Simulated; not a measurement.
# GdCo2Si2: which magnetic order is lowest

Aim: find out whether GdCo2Si2 carries moments, and which collinear order costs least.

Program: an electronic-structure code. Level of theory: LDA with U = 6 eV on Gd f; plane-wave spin-polarised DFT, collinear, default PAW files, self-consistent single point. Results are calculated unless marked as measured.

### 1. The structure

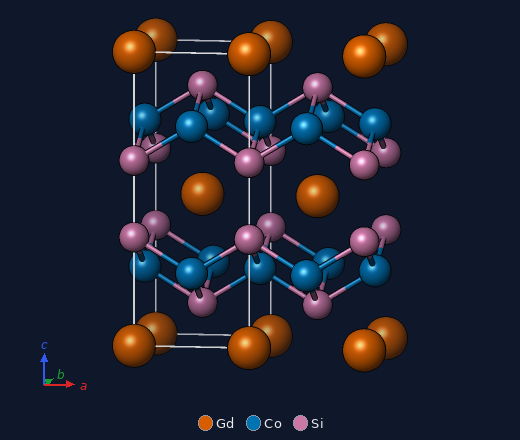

Start, viewed slightly off an axis; gadolinium orange, cobalt blue, silicon pink. 2×1×1 cells are drawn. This picture shows the conventional cell, with its axes. Some periodic images of atoms are drawn too.

### 2. Start 1: ferro +++

The density is converged from the given moments; the state reached depends on that start.

All moments start parallel, the simplest order.

File input.yaml:

```yaml
crystal:
  lattice:
    - [-1.9353156923, 1.9353156923, 4.8835416174]
    - [1.9353156923, -1.9353156923, 4.8835416174]
    - [1.9353156923, 1.9353156923, -4.8835416174]
  atoms:
    - { symbol: Gd, position: [0.0, 0.0, 0.0], spin: 7.0 }
    - { symbol: Co, position: [0.25, 0.75, 0.5], spin: 2.0 }
    - { symbol: Co, position: [0.75, 0.25, 0.5], spin: 2.0 }
    - { symbol: Si, position: [0.36951624, 0.36951624, 0.0] }
    - { symbol: Si, position: [0.63048376, 0.63048376, 0.0] }
magnetization:
  spin_polarized: true
kpoints:
  mp_grid: { grid: [16, 16, 16] }
hamiltonian:
  xc: lda
  hubbard:
    sites: [{ species: Gd, l: f, u_eff: 6.0 }]
    projectors: ortho-atomic
scf:
  occupations: { method: fermi_dirac, width: 0.1 }
checkpoint:
  write: ground.run
  compress: false
  write_wavefunctions: false
  write_every: 100000
```

Command:

```sh
> dft run input.yaml --threads 4 --pin off --max-ram 8192MiB --backend cpu --events-out ev --progress --plain --runs-dir out
```

Numbers of over 12 decimals in the logs are rounded to 6 here.

Output:

```text
basis.fft_grid_basis auto: the FFT boxes are laid along the combinations [[1, 0, 1], [0, 1, 1], [0, 0, 1]] of the cell's own vectors, 3.871, 3.871 and 5.598 Å long. The dense box has 27×27×40 points. Along the cell's own vectors, as sized, it would have 40×40×40, 2.19 times as many. Of the 16 symmetry operations that the crystal satisfies within crystal.symmetry.tolerance (time reversal apart; of a slab, those that k [...]
Engine: dft, aarch64-unknown-linux-gnu
Pseudopotentials: kind: paw
Pseudopotential: Gd, paw, valence charge 18, recommended cutoff 420 eV (normal), Gd.paw
Pseudopotential: Co, paw, valence charge 17, recommended cutoff 420 eV (normal), Co.paw
Pseudopotential: Si, paw, valence charge 4, recommended cutoff 420 eV (normal), Si.paw
Functional definition: SPW92
  exchange = slater_x
  correlation = pw_c
Crystal: 5 atoms, lattice volume = 73.164 Å³
Basis set: ecut = 420 eV, 1453 PW (Γ), FFT grids on a1+a3, a2+a3, a3
Bands: 43, of which v1, the nominal top of the filled ones, is band 30 counted from 1 (29 counted from 0)
Symmetry: 16 space group operations
Space group: I4/mmm (ITA 139), of the structure as read, at distance tolerance 4.2e-5 Å
Magnetic group: BNS 139.531 (UNI 1191), of the structure as read, at distance tolerance 4.2e-5 Å
k-points: 349 of 4096
Non-local potential: Gd, projectors of the file, l = 0: 3, l = 1: 2, l = 2: 2, l = 3: 3
Non-local potential: Co, projectors of the file, l = 0: 3, l = 1: 2, l = 2: 3, l = 3: 1
Non-local potential: Si, projectors of the file, l = 0: 2, l = 1: 2, l = 2: 2
PAW form: soft (Blöchl's): semilocal exchange-correlation on the pseudo side does not see the compensation charge
PAW frozen core: Gd, regenerated for the run's functional, and the local potential with it (the file was generated under x = pbe(κ = 0.804, μ = 0.219515), c = pbe(β = 0.066725))
PAW frozen core: Co, regenerated for the run's functional, and the local potential with it (the file was generated under x = pbe(κ = 0.804, μ = 0.219515), c = pbe(β = 0.066725))
PAW frozen core: Si, regenerated for the run's functional, and the local potential with it (the file was generated under x = pbe(κ = 0.804, μ = 0.219515), c = pbe(β = 0.066725))
PAW one-centre angular grid: Gd, 590 points (default); XC on 64 Gauss nodes
PAW one-centre angular grid: Co, 590 points (default); XC on 64 Gauss nodes
PAW one-centre angular grid: Si, 110 points (default); XC on 64 Gauss nodes
Initial density: superposition of atomic densities (chi_scale 0.1, normalization cell, long waves kept (reshape's long-wave potential 0.00 eV rms))
Starting moments: Σ|m| = 4 μB on 2 of 5 sites
Initial wavefunctions: pseudopotential atomic-orbital guess
Functional: x = slater, c = lda
SCF iter   1: F=—  HF=-20473.760448 eV  |F-HF|=—  |Δ(HF+E_count)|=         —  Δρ=1.27e-1 (↑1.27e-1 ↓4.51e-2)  dr2=1.03e1  dr2_m=2.21e0  M=9.075 μB ∫|m|=9.436 μB  β_m=0.30  ethr=3.10e-3  ⟨swp⟩=5.9  Hψ=114418  notcnv=0  defer=107
preconditioner: auto → Kerker (q_TF=auto, 2.640 Å⁻¹)  [metal: Δε(μ)=0.001 eV  Ē_g=10.271 eV  σ=0.100 eV  W_gap=0.00  n_scr=32 (ndim 8)  ℏωp=28.1 eV  f_vac=0.000  D(μ)=5.38/eV (n_scr^D=60)]
spin=Collinear: Kerker preconditioning applied to the charge; magnetization (m = ρ↑ − ρ↓) channel mixes plain (no charge-response kernel on spin).
SCF iter   2: F=—  HF=-20473.622768 eV  |F-HF|=—  |Δ(HF+E_count)|=   1.38e-1  Δρ=1.13e-1 (↑2.90e-2 ↓1.13e-1)  dr2=6.26e0  dr2_m=3.19e0  M=8.456 μB ∫|m|=8.750 μB  β_m=0.30  ethr=3.10e-3  ⟨swp⟩=2.4  Hψ=64896  notcnv=0  defer=1
SCF iter   3: F=—  HF=-20473.468485 eV  |F-HF|=—  |Δ(HF+E_count)|=   1.54e-1  Δρ=6.62e-2 (↑6.62e-2 ↓4.62e-2)  dr2=6.47e-1  dr2_m=1.94e0  M=8.423 μB ∫|m|=8.772 μB  β_m=0.07  ethr=3.10e-3  ⟨swp⟩=2.2  Hψ=51619  notcnv=0  defer=2
SCF iter   4: F=—  HF=-20473.603683 eV  |F-HF|=—  |Δ(HF+E_count)|=   1.35e-1  Δρ=5.27e-2 (↑5.27e-2 ↓4.64e-2)  dr2=4.11e-1  dr2_m=1.55e0  M=8.265 μB ∫|m|=8.594 μB  β_m=0.25  ethr=1.08e-3  ⟨swp⟩=1.7  Hψ=36259  notcnv=0
SCF iter   5: F=—  HF=-20473.953392 eV  |F-HF|=—  |Δ(HF+E_count)|=   3.50e-1  Δρ=3.20e-2 (↑3.20e-2 ↓1.68e-2)  dr2=1.63e-1  dr2_m=3.74e-1  M=7.708 μB ∫|m|=7.934 μB  β_m=0.70  ethr=6.85e-4  ⟨swp⟩=3.1  Hψ=54420  notcnv=0
SCF iter   6: F=—  HF=-20474.036976 eV  |F-HF|=—  |Δ(HF+E_count)|=   8.36e-2  Δρ=1.79e-2 (↑1.79e-2 ↓1.79e-2)  dr2=8.95e-1  dr2_m=9.83e-3  M=7.227 μB ∫|m|=7.353 μB  β_m=0.85  ethr=2.72e-4  ⟨swp⟩=3.0  Hψ=64395  notcnv=0  defer=2
SCF iter   7: F=—  HF=-20474.005108 eV  |F-HF|=—  |Δ(HF+E_count)|=   3.19e-2  Δρ=2.67e-3 (↑2.61e-3 ↓2.67e-3)  dr2=9.47e-3  dr2_m=2.17e-3  M=7.197 μB ∫|m|=7.280 μB  β_m=0.75  ethr=2.72e-4  ⟨swp⟩=2.8  Hψ=57007  notcnv=0  defer=1
SCF iter   8: F=—  HF=-20474.001995 eV  |F-HF|=—  |Δ(HF+E_count)|=   3.11e-3  Δρ=6.67e-3 (↑6.22e-3 ↓6.67e-3)  dr2=9.70e-2  dr2_m=4.68e-4  M=7.216 μB ∫|m|=7.279 μB  β_m=0.75  ethr=1.58e-5  ⟨swp⟩=2.5  Hψ=62717  notcnv=0
SCF iter   9: F=—  HF=-20473.996329 eV  |F-HF|=—  |Δ(HF+E_count)|=   5.67e-3  Δρ=1.57e-3 (↑1.57e-3 ↓2.35e-4)  dr2=1.86e-3  dr2_m=4.38e-4  M=7.222 μB ∫|m|=7.292 μB  β_m=0.79  ethr=1.58e-5  ⟨swp⟩=2.0  Hψ=41099  notcnv=0
SCF iter  10: F=—  HF=-20473.996367 eV  |F-HF|=—  |Δ(HF+E_count)|=   3.85e-5  Δρ=5.17e-4 (↑5.17e-4 ↓3.15e-4)  dr2=4.36e-4  dr2_m=1.06e-5  M=7.203 μB ∫|m|=7.271 μB  β_m=0.86  ethr=3.10e-6  ⟨swp⟩=1.2  Hψ=31498  notcnv=0
[...]
Initial density: handed on by an earlier stage of this run
Starting moments: Σ|m| = 4 μB on 2 of 5 sites; this step starts from the density that it was given
[...]
SCF iter   1: F=—  HF=-20473.996353 eV  |F-HF|=—  |Δ(HF+E_count)|=         —  Δρ=1.08e-4 (↑1.08e-4 ↓1.08e-4)  dr2=3.35e-5  dr2_m=2.88e-7  M=7.199 μB ∫|m|=7.266 μB  ethr=4.23e-8  ⟨swp⟩=1.8  Hψ=212718  notcnv=0
iteration 1: the SCF starts in the orbital order of the open f shells that the search before it chose, by its bands or by converging an SCF in each of two, with that order's moments; no other order was found more than 0.2 meV higher (one found slightly lower counts as degenerate)
preconditioner: auto → Kerker (q_TF=auto, 2.640 Å⁻¹)  [metal: Δε(μ)=0.001 eV  Ē_g=10.234 eV  σ=0.100 eV  W_gap=0.00  n_scr=32 (ndim 8)  ℏωp=28.1 eV  f_vac=0.000  D(μ)=3.07/eV (n_scr^D=32)]
spin=Collinear: Kerker preconditioning applied to the charge; magnetization (m = ρ↑ − ρ↓) channel mixes plain (no charge-response kernel on spin).
SCF iter   2: F=—  HF=-20473.996651 eV  |F-HF|=—  |Δ(HF+E_count)|=         —  Δρ=1.23e-3 (↑1.23e-3 ↓1.18e-3)  dr2=3.83e-3  dr2_m=6.66e-7  M=7.200 μB ∫|m|=7.266 μB  β_m=0.30  ethr=4.23e-8  ⟨swp⟩=3.0  Hψ=57823  notcnv=0
Mixer restart at iter 2: flushing history
SCF iter   3: F=—  HF=-20473.996485 eV  |F-HF|=—  |Δ(HF+E_count)|=   1.66e-4  Δρ=8.62e-4 (↑8.62e-4 ↓8.27e-4)  dr2=1.22e-3  dr2_m=2.77e-7  M=7.199 μB ∫|m|=7.266 μB  β_m=0.24  ethr=4.23e-8  ⟨swp⟩=3.0  Hψ=60538  notcnv=0
SCF iter   4: F=—  HF=-20473.996361 eV  |F-HF|=—  |Δ(HF+E_count)|=   1.24e-4  Δρ=6.99e-5 (↑6.99e-5 ↓6.71e-5)  dr2=5.74e-5  dr2_m=1.81e-8  M=7.199 μB ∫|m|=7.266 μB  β_m=0.44  ethr=4.23e-8  ⟨swp⟩=2.7  Hψ=53088  notcnv=0
SCF iter   5: F=—  HF=-20473.996350 eV  |F-HF|=—  |Δ(HF+E_count)|=   1.13e-5  Δρ=7.44e-5 (↑7.44e-5 ↓6.76e-5)  dr2=9.15e-6  dr2_m=1.37e-8  M=7.199 μB ∫|m|=7.266 μB  β_m=0.68  ethr=4.23e-8  ⟨swp⟩=2.0  Hψ=38900  notcnv=0
SCF iter   6: F=—  HF=-20473.996349 eV  |F-HF|=—  |Δ(HF+E_count)|=   3.33e-7  Δρ=5.29e-5 (↑5.29e-5 ↓4.68e-5)  dr2=5.38e-6  dr2_m=1.17e-8  M=7.199 μB ∫|m|=7.266 μB  β_m=0.70  ethr=1.52e-8  ⟨swp⟩=2.0  Hψ=50793  notcnv=0
SCF iter   7: F=—  HF=-20473.996349 eV  |F-HF|=—  |Δ(HF+E_count)|=   5.50e-7  Δρ=1.51e-5 (↑1.31e-5 ↓1.51e-5)  dr2=4.88e-7  dr2_m=8.02e-10  M=7.199 μB ∫|m|=7.266 μB  β_m=0.85  ethr=8.97e-9  ⟨swp⟩=2.5  Hψ=39027  notcnv=0
SCF iter   8: F=—  HF=-20473.996349 eV  |F-HF|=—  |Δ(HF+E_count)|=  3.82e-10  Δρ=1.22e-5 (↑1.12e-5 ↓1.22e-5)  dr2=3.15e-7  dr2_m=2.52e-10  M=7.199 μB ∫|m|=7.266 μB  β_m=0.92  ethr=8.13e-10  ⟨swp⟩=1.0  Hψ=30020  notcnv=0
SCF iter   9: F=-20473.996349 eV  HF=-20473.996349 eV  |F-HF|=1.64e-9  |Δ(HF+E_count)|=   2.27e-8  Δρ=1.33e-6 (↑1.33e-6 ↓5.65e-7)  dr2=2.45e-9  dr2_m=1.17e-10  M=7.199 μB ∫|m|=7.266 μB  ethr=1.67e-10  ⟨swp⟩=1.9  Hψ=67890  notcnv=0
SCF 1 converged in 9 iterations: F = -20473.996349 eV  dr2 = 2.45e-9
  greatest PAW one-centre occupation: 1.001 electrons in one spin orbital (limit 2), on the Co atom at site 2 (counted from 0), in its partial waves of l = 1
SCF converged after 20 iterations (11 of them in the search for the orbital order of the open f shells)
Magnetization: 7.1991 μB (33.5996 up, 26.4004 down)
Absolute magnetization: 7.2696 μB (∫|ρ↑−ρ↓|, with the PAW one-centre terms)
Spin contamination: 0.0945 ħ² per cell (⟨S²⟩ above its minimum at these occupations)
Per-site moments (μB) at R_I (Å): [(7.060803, 1.245388), (0.00758831, 0.932295), (0.00758831, 0.932295), (-0.00663692, 0.932295), (-0.00663692, 0.932295)]
Free energy (F): -20473.996349 eV
Harris-Foulkes:  -20473.996349 eV  (|F-HF|=1.64e-9)
Internal energy: -20473.892963 eV  (E = F + TS)
E sigma→0 (E₀):  -20473.944656 eV
Entropy (-TS):   -0.103386 eV (-20.677 meV/atom)
Fermi energy:    14.795057 eV
--- Per-component energies (eV) ---
  E_band       = -540.232571
  E_kinetic    = 1410.272133
  E_local      = -9488.789815  (includes V_loc(G=0)·N_el)
  E_nonlocal   = 1262.901717
  E_hartree    = 4078.249678
  E_xc         = -664.100865
  E_vxc        = -766.214704  (∫ρ·V_xc dr)
  E_hubbard    = 0.120078  (on-site DFT+U / exact-exchange correction)
  E_vhub       = -20.835118  (the Hubbard potential's part of the band-sum identity)
  E_paw        = -10122.480272  (= ΣΔE_a)
  E_vpaw       = -1094.071132  (= ΣTr[D̂ρ^β])
  E_aug_tail   = 0.000043  (compensation charges beyond the density's cutoff)
  E_ewald      = -6952.349854
  E_core_change = 2.284196  (= ΣΔE_core)
  E_smearing   = -0.103386  (= −TS)
  E_closure    = -0.000000  (closes the sum)
  Σ components = -20473.996349   (vs F -20473.996349, Δ=0.00e0)
Occupation matrices written to <dir>
```

Run time: 1.8 min. Hardware: 4 threads of Arm Neoverse V2, shared host; peak memory 2 GiB.

The column dr2 measures how far the density is from self-consistency, as an energy; F and HF (Harris–Foulkes) agree once it is small.

Site moment by atom:

```
atom  site moment (μB)
 Gd1              7.06
 Co2              0.01
 Co3              0.01
 Si4             -0.01
 Si5             -0.01
```

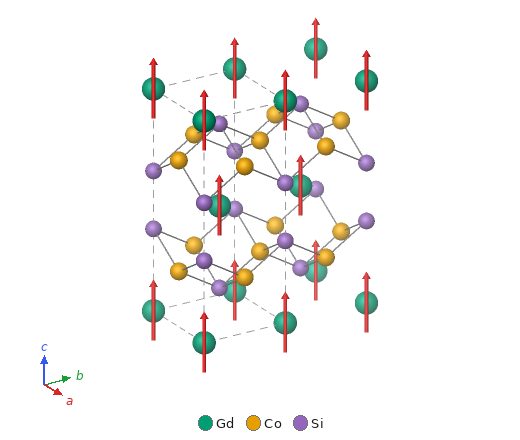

Site moment as arrows, the longest 7.06 μB. Up and down stand for the sign. Arrows give size and sign along the axis of quantisation, drawn up and down the page. 1×2×1 conventional cells are drawn. Some periodic images of atoms are drawn too.

The run ends ferromagnetic, with moments up to 7.06 μB; some typed moments fell under 0.15 μB.

### 3. Order 2, typed as ferri ++−

Now an order with opposed moments, at the same cutoff and smearing.

Changes to input.yaml since step 2:

```diff
@@ -8,3 +8,3 @@
     - { symbol: Co, position: [0.25, 0.75, 0.5], spin: 2.0 }
-    - { symbol: Co, position: [0.75, 0.25, 0.5], spin: 2.0 }
+    - { symbol: Co, position: [0.75, 0.25, 0.5], spin: -2.0 }
     - { symbol: Si, position: [0.36951624, 0.36951624, 0.0] }
```

Output:

```text
[...]
Crystal: 5 atoms, lattice volume = 73.164 Å³
Basis set: ecut = 420 eV, 1453 PW (Γ), FFT grids on a1+a3, a2+a3, a3
Bands: 43, of which v1, the nominal top of the filled ones, is band 30 counted from 1 (29 counted from 0)
Symmetry: 8 space group operations
[...]
k-points: 349 of 4096 (time reversal used)
[...]
Starting moments: Σ|m| = 4 μB on 2 of 5 sites
[...]
SCF iter   1: F=—  HF=-20473.898953 eV  |F-HF|=—  |Δ(HF+E_count)|=         —  Δρ=1.03e-1 (↑9.99e-2 ↓1.03e-1)  dr2=1.08e1  dr2_m=2.81e0  M=7.013 μB ∫|m|=9.261 μB  β_m=0.30  ethr=3.10e-3  ⟨swp⟩=5.9  Hψ=115462  notcnv=0  defer=109
[...]
SCF iter  11: F=-20473.996349 eV  HF=-20473.996349 eV  |F-HF|=5.07e-8  |Δ(HF+E_count)|=   5.81e-9  Δρ=6.86e-6 (↑6.86e-6 ↓4.08e-6)  dr2=6.36e-8  dr2_m=3.60e-9  M=7.199 μB ∫|m|=7.266 μB  ethr=1.67e-10  ⟨swp⟩=1.6  Hψ=69487  notcnv=0
SCF 1 converged in 11 iterations: F = -20473.996349 eV  dr2 = 6.36e-8
[...]
SCF converged after 21 iterations (10 of them in the search for the orbital order of the open f shells)
Magnetization: 7.1990 μB (33.5995 up, 26.4005 down)
Absolute magnetization: 7.2696 μB (∫|ρ↑−ρ↓|, with the PAW one-centre terms)
[...]
Per-site moments (μB) at R_I (Å): [(7.060801, 1.245388), (0.00758179, 0.932295), (0.00752897, 0.932295), (-0.00663468, 0.932295), (-0.00663468, 0.932295)]
Free energy (F): -20473.996349 eV
[...]
Internal energy: -20473.892961 eV  (E = F + TS)
E sigma→0 (E₀):  -20473.944655 eV
Entropy (-TS):   -0.103388 eV (-20.678 meV/atom)
Fermi energy:    14.795016 eV
[...]
Occupation matrices written to <dir>
```

The job ended after 2.7 min (4 threads; peak memory 2.2 GiB).

Site moment by atom:

```csv
atom,site moment (μB)
Gd1,7.06
Co2,0.01
Co3,0.01
Si4,-0.01
Si5,-0.01
```

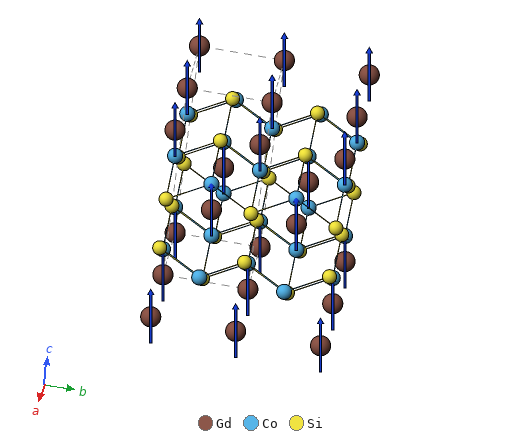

Site moment as arrows, the longest 7.06 μB. Up and down stand for the sign. Arrows give size and sign along the axis of quantisation, drawn up and down the page. 2×2×1 conventional cells are drawn. Some periodic images of atoms are drawn too.

The run ends ferromagnetic, with moments up to 7.06 μB; some typed moments fell under 0.15 μB.

### 4. Start 3: antiferro q=(0,1/2,0) +−+−+−

Wavevectors q are in fractions of the reciprocal vectors of the first cell as typed.

This order needs a doubled cell of 10 atoms.

input.yaml, the sections that differ from step 3:

```yaml
crystal:
  lattice:
    - [-1.9353156923, 1.9353156923, 4.8835416174]
    - [3.8706313846, -3.8706313846, 9.7670832348]
    - [1.9353156923, 1.9353156923, -4.8835416174]
  atoms:
    - { symbol: Gd, position: [0.0, 0.0, 0.0], spin: 7.0 }
    - { symbol: Gd, position: [0.0, 0.5, 0.0], spin: -7.0 }
    - { symbol: Co, position: [0.25, 0.375, 0.5], spin: 2.0 }
    - { symbol: Co, position: [0.25, 0.875, 0.5], spin: -2.0 }
    - { symbol: Co, position: [0.75, 0.125, 0.5], spin: 2.0 }
    - { symbol: Co, position: [0.75, 0.625, 0.5], spin: -2.0 }
    - { symbol: Si, position: [0.36951624, 0.18475812, 0.0] }
    - { symbol: Si, position: [0.36951624, 0.68475812, 0.0] }
    - { symbol: Si, position: [0.63048376, 0.31524188, 0.0] }
    - { symbol: Si, position: [0.63048376, 0.81524188, 0.0] }
kpoints:
  mp_grid: { grid: [16, 8, 16] }
# magnetization, hamiltonian, scf, checkpoint: as in step 3
```

Output:

```text
basis.fft_grid_basis auto: the FFT boxes are laid along the combinations [[1, 0, 1], [0, 1, 2], [0, 0, 1]] of the cell's own vectors, 3.871, 7.741 and 5.598 Å long. The dense box has 27×54×40 points. Along the cell's own vectors, as sized, it would have 40×75×40, 2.06 times as many. basis.fft_grid_basis: typed keeps the cell's own vectors: state it where this run's energies or levels are differenced outside the engine with another run's, or held beside a run that keeps those vectors.
Engine: dft, aarch64-unknown-linux-gnu
Pseudopotentials: kind: paw
[...]
with nothing else changed it takes a maximum of at least 8.63 GiB, with nothing to spare, and 9.49 GiB leaves up to a tenth: --max-ram 9.49GiB where that set the maximum, else more of the term that did, and with no share typed, where 9.49 GiB is over 0.88 of the host's memory or its container's limit, a share of 0.88 or more that holds the maximum too (--max-ram-frac F), where one does; The budget is ten elevenths of [...]
```

Wall time 19 s (4 threads); peak memory 2.5 GiB.

The input was rejected at the start.

The program's message: “Error: memory limit exceeded: the `scf loop` phase needs 8.63 GiB against the run's memory maximum of 8.00 GiB; largest carriers: wavefunctions 4.06 GiB, hubbard atomic tables 2.13 GiB, open shells' s …”

The program's reason: memory limit exceeded: the `scf loop` phase needs 8.63 GiB against the run's memory maximum of 8.00 GiB.

(Continued in part 2 of 2.)

[Logs and program files are shortened in this print: banners, set-up blocks, solver, clock and traceback lines can be left out without a mark of their own.]

[Logs are printed without paths, hosts, clocks, repeated set-up lines and the standing remarks that a program may print on its own settings, such as how far it seeks lower states.]

[Hosts, paths, dates, database ids (printed as entryN), source tags and the programs' standing remarks are cut or masked in the printed files.]

[Where a cell is said to come from a database of computed structures, the database is the Materials Project.]
